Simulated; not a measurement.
# The crystal structure of TlInSe₂

TlInSe₂, tetragonal, space group I4/mcm (No. 140), with a = 8.271 Å and c = 6.968 Å. This is the relaxed structure, by PBE.

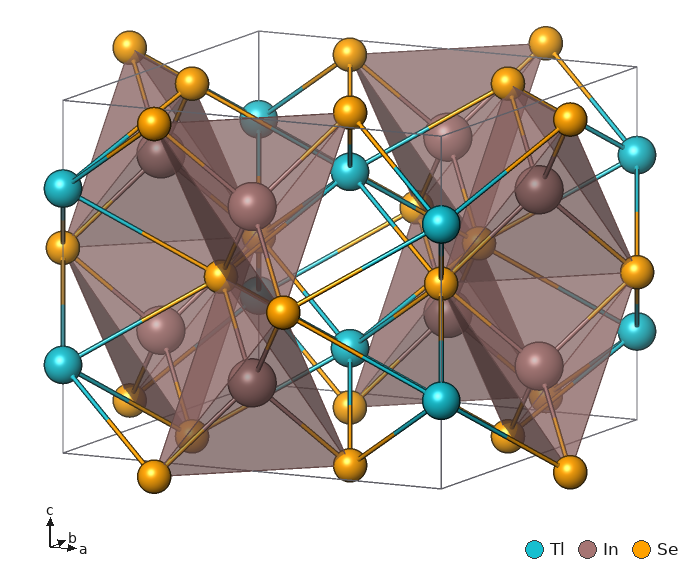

The In atoms sit inside the shaded polyhedra. Thin lines mark the conventional cell. Atoms beyond the cell are drawn where they complete the neighbours of those inside.

Each Tl has eight Se neighbours, 3.53 Å away, at the corners of a square antiprism. Around each In lie four Se, at the corners of a distorted tetrahedron, 2.65 Å away. The TlSe₈ square antiprisms share faces, edges and corners with one another. The InSe₄ tetrahedra share edges with one another. Each Se is bound to two In and four Tl. Taken together, the bonds run through the whole crystal in three dimensions.

With 4 formula units in a cell of 476.7 Å³ the density is 6.65 g/cm³. Whether TlInSe₂ takes this structure at room conditions isn't tested here.

Cost of the run (cell relaxation, PBE, TlInSe2, 8 atoms, k-mesh 5×5×5, cutoff 420 eV): 22 s of wall time on 1 thread of AMD EPYC 9R45 (Zen 5), shared host.
